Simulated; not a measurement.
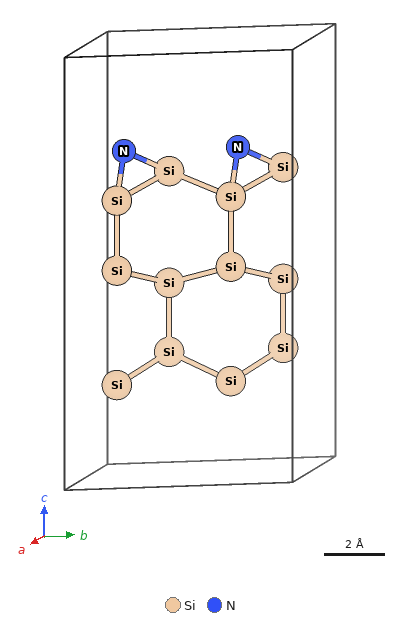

*The structure (ball-and-stick view of the 1 × 2 repeat of the cell, with the vacuum cut short, seen slightly off an axis).*

Si6N: single-point calculation

Si6N (slab, 7 atoms in the cell), computed with DFT, PBE, plane waves, PAW, PAW set soft_1, spin-polarised.

The structure derives from a Materials Project entry. Figures and captions count atoms from 1; the log counts them from 0 in places.

Input:
```yaml
crystal:
  lattice:
    - [3.8510822306, 0.0, 0.0]
    - [-1.9255411153, 3.3351350437, 0.0]
    - [0.0, 0.0, 22.5320434164]
  atoms:
    - { symbol: Si, position: [0.6666666667, 0.3333333333, 0.1775249553] }
    - { symbol: Si, position: [0.3333333333, 0.6666666667, 0.2130781056] }
    - { symbol: Si, position: [0.3333333333, 0.6666666667, 0.3187611699] }
    - { symbol: Si, position: [0.6666666667, 0.3333333333, 0.3526876073] }
    - { symbol: Si, position: [0.6666666667, 0.3333333333, 0.459825322] }
    - { symbol: Si, position: [0.3333333333, 0.6666666667, 0.4896157536] }
    - { symbol: "N", position: [0.5, 1.3333333333, 0.5290302665], spin: 3.0 }
basis:
  ecutrho_ratio: 8
kpoints:
  mp_grid: { grid: [9, 9, 1] }
hamiltonian:
  xc: pbe
  pseudopotentials: { kind: paw, paw: { folder: soft_1 } }
scf:
  occupations: { method: gaussian, width: 0.05 }
output:
  forces: true
  eigenvalues: true
magnetization:
  spin_polarized: true
efield:
  axis: 3
  dipole_correction: true
  ramp_width: 0.04
```

Hardware: 1 thread of AMD EPYC (Zen 3), 32 GiB of memory available, shared host.

Launched with:
```bash
dft run input.yaml --threads 1 --pin off --max-ram 3072MiB --backend cpu --events-out ev --progress --plain --runs-dir out
```

The program's output:
```
Engine: dft, x86_64-unknown-linux-gnu
Pseudopotentials: kind: paw
Pseudopotential: Si, paw, valence charge 4, recommended cutoff 420 eV (normal), [file]
Pseudopotential: N, paw, valence charge 5, recommended cutoff 420 eV (normal), [file]
Functional definition: PBE
  parameter kappa = 0.804
  parameter beta = 0.06672455060314922
  exchange = pbe_x(kappa = kappa, mu = beta*pi^2/3)
  correlation = pbe_c(beta = beta)
Crystal: 7 atoms, lattice volume = 289.399 Å³
Basis set: ecut = 420 eV, 5667 PW (Γ), exchange–correlation on 80×80×432 points (8 copies of the dense FFT grid, shifted against one another)
Bands: 23, of which v1, the nominal top of the filled ones, is band 15 counted from 1 (14 counted from 0)
Symmetry: 1 space group operations
k-points: 41 of 81 (time reversal used)
Non-local potential: Si, projectors of the file, l = 0: 2, l = 1: 2, l = 2: 1
Non-local potential: N, projectors of the file, l = 0: 2, l = 1: 2, l = 2: 1
PAW form: soft (Blöchl's): semilocal exchange-correlation on the pseudo side does not see the compensation charge
PAW one-centre angular grid: Si, 110 points (default); XC on 64 Gauss nodes
PAW one-centre angular grid: N, 110 points (default); XC on 64 Gauss nodes
Initial density: superposition of atomic densities (neutral atoms: chi_scale 0, normalization atom)
Starting moments: Σ|m| = 3 μB on 1 of 7 sites
Initial wavefunctions: pseudopotential atomic-orbital guess
Functional: x = pbe(κ = 0.804, μ = 0.2195149727645171), c = pbe(β = 0.06672455060314922)
SCF iter   1: F=—  HF=-4194.770709 eV  |F-HF|=—  |Δ(HF+E_count)|=         —  Δρ=5.40e-2 (↑2.02e-2 ↓5.40e-2)  dr2=1.89e1  dr2_m=2.71e0  M=0.711 μB ∫|m|=1.105 μB  β_m=0.30  ethr=3.10e-3  p=0.000 e·Å  D=6.58e-8 V/Å  ΔV_dip=-0.00 eV  dr2_dipole=6.92e0  V_vac-E_F(+/−)=6.48/6.48 eV  ⟨swp⟩=11.7  Hψ=15788  notcnv=0  defer=6
efield: sawtooth ramp at fractional position 0.8333 (placed from the atoms, in the widest stretch of the axis that holds none; the zero of the levels goes with the place), width 0.0400; the density the first Hamiltonian is built on has a dipole p = 0.000 e·Å; the dipole correction subtracts the counter field D = 6.58e-8 V/Å, which shifts the + side's vacuum level by -0.00 eV against the − side's; the planar-averaged density in the ramp window peaks in size at 1.5e-7 e/Å³
preconditioner: auto → LDOS  [metal: Δε(μ)=0.021 eV  Ē_g=8.080 eV  σ=0.050 eV  W_gap=0.23  n_scr=12 (ndim 8)  ℏωp=11.3 eV  f_vac=0.478  D(μ)=3.41/eV (n_scr^D=10)]
spin=Collinear: LDOS preconditioning applied to the charge; magnetization (m = ρ↑ − ρ↓) channel mixes plain (no charge-response kernel on spin).
SCF iter   2: F=—  HF=-4194.863926 eV  |F-HF|=—  |Δ(HF+E_count)|=   9.32e-2  Δρ=3.97e-2 (↑1.41e-2 ↓3.97e-2)  dr2=1.20e1  dr2_m=1.46e0  M=0.610 μB ∫|m|=0.956 μB  β_m=0.30  ethr=3.10e-3  p=0.014 e·Å  D=9.06e-3 V/Å  ΔV_dip=-0.20 eV  dr2_dipole=5.20e0  V_vac-E_F(+/−)=5.96/6.16 eV  ⟨swp⟩=2.9  Hψ=4085  notcnv=0  defer=175  κ⁻¹=1.0e0(r=1)
SCF iter   3: F=—  HF=-4194.524935 eV  |F-HF|=—  |Δ(HF+E_count)|=   3.39e-1  Δρ=2.49e-2 (↑2.49e-2 ↓1.20e-2)  dr2=1.53e0  dr2_m=7.18e-1  M=0.694 μB ∫|m|=1.026 μB  β_m=0.30  ethr=3.10e-3  p=0.001 e·Å  D=7.00e-4 V/Å  ΔV_dip=-0.02 eV  dr2_dipole=8.47e-2  V_vac-E_F(+/−)=4.95/4.97 eV  ⟨swp⟩=4.2  Hψ=4532  notcnv=0  defer=176  κ⁻¹=6.1e-3(r=2)
SCF iter   4: F=—  HF=-4194.505541 eV  |F-HF|=—  |Δ(HF+E_count)|=   1.94e-2  Δρ=1.60e-2 (↑1.18e-2 ↓1.60e-2)  dr2=6.00e-1  dr2_m=4.93e-1  M=0.674 μB ∫|m|=0.991 μB  β_m=0.30  ethr=3.10e-3  p=-0.021 e·Å  D=-1.30e-2 V/Å  ΔV_dip=0.29 eV  dr2_dipole=3.76e-1  V_vac-E_F(+/−)=5.63/5.33 eV  ⟨swp⟩=2.5  Hψ=4180  notcnv=0  defer=203  κ⁻¹=1.5e-3(r=3)
SCF iter   5: F=—  HF=-4194.629043 eV  |F-HF|=—  |Δ(HF+E_count)|=   1.24e-1  Δρ=1.10e-2 (↑1.01e-2 ↓1.10e-2)  dr2=4.84e-2  dr2_m=2.95e-1  M=0.740 μB ∫|m|=1.010 μB  β_m=0.30  ethr=2.07e-3  p=-0.059 e·Å  D=-3.72e-2 V/Å  ΔV_dip=0.84 eV  dr2_dipole=2.93e-2  V_vac-E_F(+/−)=5.94/5.10 eV  ⟨swp⟩=1.6  Hψ=1983  notcnv=0  defer=203  κ⁻¹=7.1e-5(r=4)
SCF iter   6: F=—  HF=-4194.725289 eV  |F-HF|=—  |Δ(HF+E_count)|=   9.62e-2  Δρ=8.64e-3 (↑8.64e-3 ↓8.26e-3)  dr2=1.79e-2  dr2_m=1.87e-1  M=0.798 μB ∫|m|=1.026 μB  β_m=0.30  ethr=1.67e-4  p=-0.074 e·Å  D=-4.61e-2 V/Å  ΔV_dip=1.04 eV  dr2_dipole=2.91e-3  V_vac-E_F(+/−)=6.03/4.99 eV  ⟨swp⟩=2.8  Hψ=3221  notcnv=0  defer=201  κ⁻¹=1.4e-5(r=5)
SCF iter   7: F=—  HF=-4194.789295 eV  |F-HF|=—  |Δ(HF+E_count)|=   6.40e-2  Δρ=7.28e-3 (↑6.37e-3 ↓7.28e-3)  dr2=1.04e-2  dr2_m=1.23e-1  M=0.840 μB ∫|m|=1.033 μB  β_m=0.30  ethr=6.19e-5  p=-0.084 e·Å  D=-5.26e-2 V/Å  ΔV_dip=1.19 eV  dr2_dipole=4.92e-3  V_vac-E_F(+/−)=6.11/4.92 eV  ⟨swp⟩=2.4  Hψ=3011  notcnv=0  defer=201  κ⁻¹=8.5e-6(r=6)
SCF iter   8: F=—  HF=-4194.833276 eV  |F-HF|=—  |Δ(HF+E_count)|=   4.40e-2  Δρ=5.78e-3 (↑5.30e-3 ↓5.78e-3)  dr2=6.05e-3  dr2_m=8.13e-2  M=0.879 μB ∫|m|=1.042 μB  β_m=1.20  ethr=3.59e-5  p=-0.089 e·Å  D=-5.59e-2 V/Å  ΔV_dip=1.26 eV  dr2_dipole=3.19e-3  V_vac-E_F(+/−)=6.12/4.86 eV  ⟨swp⟩=2.3  Hψ=2829  notcnv=0  defer=201
Mixer restart at iter 8: flushing history
spin-set hold released at iteration 8 (site moments contracting): the magnetisation degrees of freedom join the quasi-Newton model from the next iteration; the mixer history was flushed
SCF iter   9: F=—  HF=-4194.912133 eV  |F-HF|=—  |Δ(HF+E_count)|=   7.89e-2  Δρ=1.82e-3 (↑1.03e-3 ↓1.82e-3)  dr2=4.74e-2  dr2_m=4.79e-3  M=0.972 μB ∫|m|=1.059 μB  β_m=0.35  ethr=2.09e-5  p=-0.090 e·Å  D=-5.63e-2 V/Å  ΔV_dip=1.27 eV  dr2_dipole=2.78e-2  V_vac-E_F(+/−)=6.09/4.83 eV  ⟨swp⟩=3.6  Hψ=4729  notcnv=0  defer=201
density mixer auto → msr1: a metal under ldos (density of states about μ 0.66 of a free-electron gas's, 12 screened modes)
SCF iter  10: F=—  HF=-4194.920350 eV  |F-HF|=—  |Δ(HF+E_count)|=   8.22e-3  Δρ=1.55e-3 (↑1.15e-3 ↓1.55e-3)  dr2=1.93e-2  dr2_m=4.55e-3  M=0.971 μB ∫|m|=1.048 μB  β_m=0.68  ethr=2.09e-5  p=-0.094 e·Å  D=-5.91e-2 V/Å  ΔV_dip=1.33 eV  dr2_dipole=1.07e-2  V_vac-E_F(+/−)=6.12/4.79 eV  ⟨swp⟩=1.4  Hψ=2684  notcnv=0  defer=200
SCF iter  11: F=—  HF=-4194.934080 eV  |F-HF|=—  |Δ(HF+E_count)|=   1.37e-2  Δρ=3.14e-4 (↑2.37e-4 ↓3.14e-4)  dr2=2.13e-3  dr2_m=1.15e-4  M=0.971 μB ∫|m|=1.014 μB  β_m=0.64  ethr=2.09e-5  p=-0.101 e·Å  D=-6.33e-2 V/Å  ΔV_dip=1.43 eV  dr2_dipole=1.14e-3  V_vac-E_F(+/−)=6.13/4.70 eV  ⟨swp⟩=2.4  Hψ=3450  notcnv=0  defer=200
SCF iter  12: F=—  HF=-4194.934119 eV  |F-HF|=—  |Δ(HF+E_count)|=   3.86e-5  Δρ=1.70e-4 (↑1.70e-4 ↓1.32e-4)  dr2=1.21e-4  dr2_m=5.58e-5  M=0.967 μB ∫|m|=1.007 μB  β_m=0.82  ethr=7.34e-6  p=-0.104 e·Å  D=-6.47e-2 V/Å  ΔV_dip=1.46 eV  dr2_dipole=2.91e-5  V_vac-E_F(+/−)=6.15/4.69 eV  ⟨swp⟩=1.8  Hψ=2089  notcnv=0  defer=200
SCF iter  13: F=—  HF=-4194.934265 eV  |F-HF|=—  |Δ(HF+E_count)|=   1.46e-4  Δρ=7.82e-5 (↑5.71e-5 ↓7.82e-5)  dr2=2.21e-4  dr2_m=8.37e-6  M=0.961 μB ∫|m|=0.998 μB  β_m=0.82  ethr=4.17e-7  p=-0.104 e·Å  D=-6.50e-2 V/Å  ΔV_dip=1.46 eV  dr2_dipole=5.46e-5  V_vac-E_F(+/−)=6.14/4.68 eV  ⟨swp⟩=2.4  Hψ=3039  notcnv=0  defer=200
SCF iter  14: F=—  HF=-4194.934258 eV  |F-HF|=—  |Δ(HF+E_count)|=   6.40e-6  Δρ=3.49e-5 (↑3.49e-5 ↓3.48e-5)  dr2=2.36e-5  dr2_m=2.91e-6  M=0.961 μB ∫|m|=0.998 μB  β_m=0.91  ethr=4.17e-7  p=-0.104 e·Å  D=-6.49e-2 V/Å  ΔV_dip=1.46 eV  dr2_dipole=1.50e-5  V_vac-E_F(+/−)=6.15/4.68 eV  ⟨swp⟩=2.3  Hψ=2275  notcnv=0  defer=200
SCF iter  15: F=—  HF=-4194.934281 eV  |F-HF|=—  |Δ(HF+E_count)|=   2.22e-5  Δρ=1.93e-5 (↑1.93e-5 ↓1.46e-5)  dr2=6.77e-6  dr2_m=3.89e-7  M=0.960 μB ∫|m|=0.996 μB  β_m=0.78  ethr=8.12e-8  p=-0.103 e·Å  D=-6.47e-2 V/Å  ΔV_dip=1.46 eV  dr2_dipole=8.25e-7  V_vac-E_F(+/−)=6.14/4.69 eV  ⟨swp⟩=2.1  Hψ=2814  notcnv=0  defer=212
SCF iter  16: F=—  HF=-4194.934281 eV  |F-HF|=—  |Δ(HF+E_count)|=   1.13e-7  Δρ=4.58e-6 (↑4.46e-6 ↓4.58e-6)  dr2=1.81e-7  dr2_m=3.37e-8  M=0.959 μB ∫|m|=0.995 μB  β_m=0.76  ethr=2.33e-8  p=-0.103 e·Å  D=-6.47e-2 V/Å  ΔV_dip=1.46 eV  dr2_dipole=1.17e-8  V_vac-E_F(+/−)=6.14/4.69 eV  ⟨swp⟩=2.2  Hψ=2801  notcnv=0  defer=212
SCF iter  17: F=—  HF=-4194.934281 eV  |F-HF|=—  |Δ(HF+E_count)|=   7.34e-8  Δρ=1.63e-6 (↑1.62e-6 ↓1.63e-6)  dr2=1.20e-8  dr2_m=5.93e-9  M=0.959 μB ∫|m|=0.995 μB  β_m=0.84  ethr=3.45e-10  p=-0.103 e·Å  D=-6.47e-2 V/Å  ΔV_dip=1.46 eV  dr2_dipole=1.81e-9  V_vac-E_F(+/−)=6.14/4.69 eV  ⟨swp⟩=16.6  Hψ=13449  notcnv=0
SCF iter  18: F=—  HF=-4194.934281 eV  |F-HF|=—  |Δ(HF+E_count)|=   2.40e-8  Δρ=6.28e-7 (↑6.16e-7 ↓6.28e-7)  dr2=4.77e-9  dr2_m=8.11e-10  M=0.959 μB ∫|m|=0.995 μB  β_m=0.82  ethr=4.12e-11  p=-0.103 e·Å  D=-6.47e-2 V/Å  ΔV_dip=1.46 eV  dr2_dipole=1.57e-9  V_vac-E_F(+/−)=6.14/4.69 eV  ⟨swp⟩=4.0  Hψ=5562  notcnv=0
SCF iter  19: F=-4194.934281 eV  HF=-4194.934281 eV  |F-HF|=8.64e-11  |Δ(HF+E_count)|=   3.75e-9  Δρ=2.19e-7 (↑1.91e-7 ↓2.19e-7)  dr2=3.09e-10  dr2_m=8.98e-11  M=0.959 μB ∫|m|=0.995 μB  ethr=1.64e-11  p=-0.103 e·Å  D=-6.47e-2 V/Å  ΔV_dip=1.46 eV  dr2_dipole=4.73e-11  V_vac-E_F(+/−)=6.14/4.69 eV  ⟨swp⟩=3.1  Hψ=4640  notcnv=0
SCF 1 converged in 19 iterations: F = -4194.934281 eV  dr2 = 3.09e-10
  greatest PAW one-centre occupation: 0.829 electrons in one spin orbital (limit 2), on the N atom at site 6 (counted from 0), in its partial waves of l = 0
```

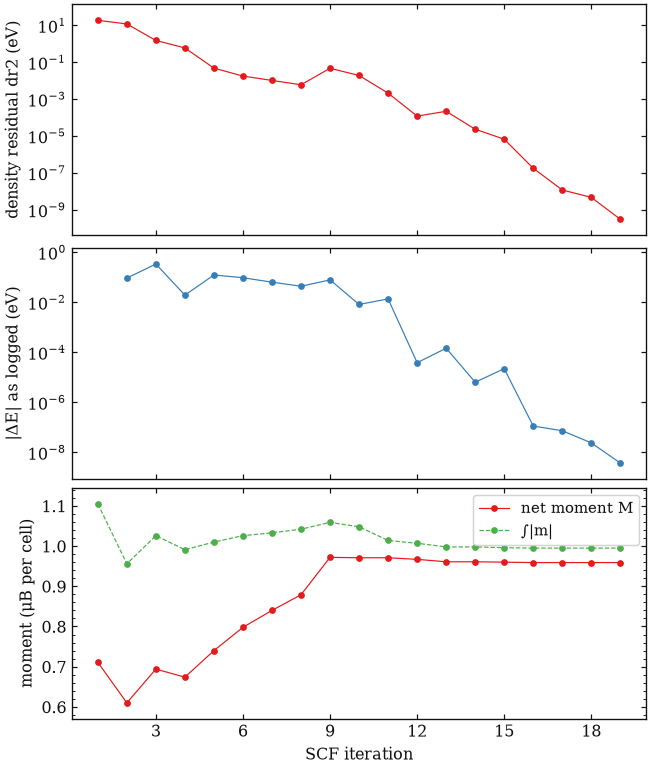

*Convergence of the self-consistent field: density residual dr2, size of the energy change and magnetic moment against the SCF iteration.*

The residual comes down, with one marked jump up, by a factor of about 8, at step 9. The net moment goes from 0.7 to 1.0 μB per cell.

```
SCF converged after 19 iterations
Magnetization: 0.9593 μB (14.9796 up, 14.0204 down)
Absolute magnetization: 0.9973 μB (∫|ρ↑−ρ↓|, with the PAW one-centre terms)
Spin contamination: 0.0137 ħ² per cell (⟨S²⟩ above its minimum at these occupations)
Per-site moments (μB) at R_I (Å): [(0.21419879758905983, 0.9748753824788153), (0.030783211923099848, 0.9748753824788153), (0.05102324337668088, 0.9698547565689913), (0.01508652650103829, 0.9698547565689913), (0.005654103055426172, 0.6955823947935389), (0.007199431949060856, 0.7905028787457318), (0.036028037803844636, 0.6955823947935389)]
Free energy (F): -4194.934281 eV
Harris-Foulkes:  -4194.934281 eV  (|F-HF|=8.64e-11)
Internal energy: -4194.932616 eV  (E = F + TS)
E sigma→0 (E₀):  -4194.933448 eV
Entropy (-TS):   -0.001665 eV (-0.238 meV/atom)
Fermi energy:    -0.247480 eV
Dipole field:    D = -0.064704 V/Å  (p = -0.103483 e·Å, saw-weighted, corrected)
Work function:   Φ+ = 6.1450 eV   Φ− = 4.6871 eV
Levels:          The Fermi level and band energies are counted from a zero that moves with the ramp; work functions are not
--- Per-component energies (eV) ---
  E_band       = -167.054576
  E_kinetic    = 367.802370
  E_local      = -7231.110368  (includes V_loc(G=0)·N_el)
  E_nonlocal   = 172.294333
  E_hartree    = 3454.923886
  E_xc         = -395.833996
  E_vxc        = -358.396487  (∫ρ·V_xc dr)
  E_paw        = -3195.832301  (= ΣΔE_a)
  E_vpaw       = -28.148106  (= ΣTr[D̂ρ^β])
  E_aug_tail   = -0.000029  (compensation charges beyond the density's cutoff)
  E_efield     = 0.003348  (sawtooth field / dipole correction)
  E_vefield    = 0.657035  (∫n·V_field dr)
  E_ewald      = 2632.820141
  E_smearing   = -0.001665  (= −TS)
  E_closure    = -0.000000  (closes the sum)
  Σ components = -4194.934281   (vs F -4194.934281, Δ=0.00e0)
--- Forces (eV/Å), atoms counted from 1 ---
  atom   1  Si     0.00479768     0.01634882     0.41895478
  atom   2  Si    -0.05034936    -0.00652594    -0.61210063
  atom   3  Si     0.02373197    -0.00278526    -0.02333817
  atom   4  Si    -0.44638047     0.01210870     0.42846286
  atom   5  Si     3.06202517    -0.34362214    -1.89647907
  atom   6  Si     0.41535360    -0.84602946     1.68054390
  atom   7  N     -3.00917900     1.17050395     0.00395155
  max |Σ_I F_I| component: 4.77e-6 eV/Å
--- Band table (eV; the first three rows and the last of 82) ---
  k-point 0 ↑: bands = ["-16.3393", "-11.9659", "-10.7948", "-9.0303", "-5.8566", "-4.9295", "-3.8881", "-3.3920", "-2.8635", "-1.5072", "-1.4596", "-0.7401", "-0.7191", "-0.5833", "-0.3606", "1.0478", "1.2248", "1.8173", "2.2002", "2.4711", "2.6189", "3.0755", "3.3364"]
  k-point 1 ↑: bands = ["-16.2826", "-11.8265", "-10.6574", "-8.9677", "-5.9740", "-5.3127", "-3.8150", "-3.4353", "-2.6306", "-2.5116", "-1.7362", "-1.5752", "-0.9141", "-0.7639", "-0.5340", "0.9358", "1.5943", "2.0830", "2.5010", "2.7023", "2.9299", "3.3094", "3.6844"]
  k-point 2 ↑: bands = ["-16.1319", "-11.4158", "-10.2559", "-8.8129", "-6.6427", "-5.5629", "-4.0373", "-3.8435", "-3.7923", "-2.9190", "-2.3398", "-2.1199", "-1.3849", "-1.2935", "-0.5808", "0.7448", "1.3203", "2.0066", "2.3538", "3.2952", "3.5095", "3.9837", "4.1913"]
  k-point 40 ↓: bands = ["-15.8457", "-10.1830", "-9.0670", "-8.2641", "-7.3902", "-6.5133", "-5.6942", "-5.4252", "-3.9024", "-3.4422", "-2.8864", "-2.4209", "-2.1821", "-1.0728", "-0.0542", "0.4919", "1.4779", "1.8239", "2.5482", "3.2702", "3.7343", "4.3502", "4.8970"]
```

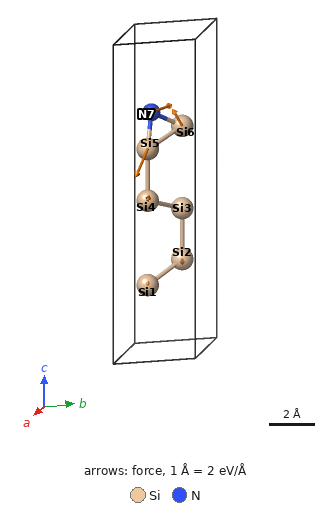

*Forces on the atoms as orange arrows (ball-and-stick view of the cell of the calculation, with the vacuum cut short, seen slightly off an axis; atoms are numbered from 1 in the order of the input); the smallest are left out.*

The largest act on Si5 (3.62 eV/Å); N7 (3.23 eV/Å); Si6 (1.93 eV/Å). The geometry is not a stationary point of this energy.

Summary:

| quantity | value |
| --- | --- |
| outcome | converged |
| electrons treated | 29 |
| free energy | −4194.9343 eV |
| Fermi energy | −0.247 eV |
| gap on the k-point mesh | none (metallic) |
| net moment of the cell | 0.96 μB |
| integrated absolute moment | 1.00 μB |
| largest force (length of the vector) | 3.618 eV/Å |
| wall time | 59 s |
| peak memory | 1 GiB |

Remarks:

Settings chosen away from the usual ones: basis.ecutrho_ratio set to 8; basis.ecutwfc removed.
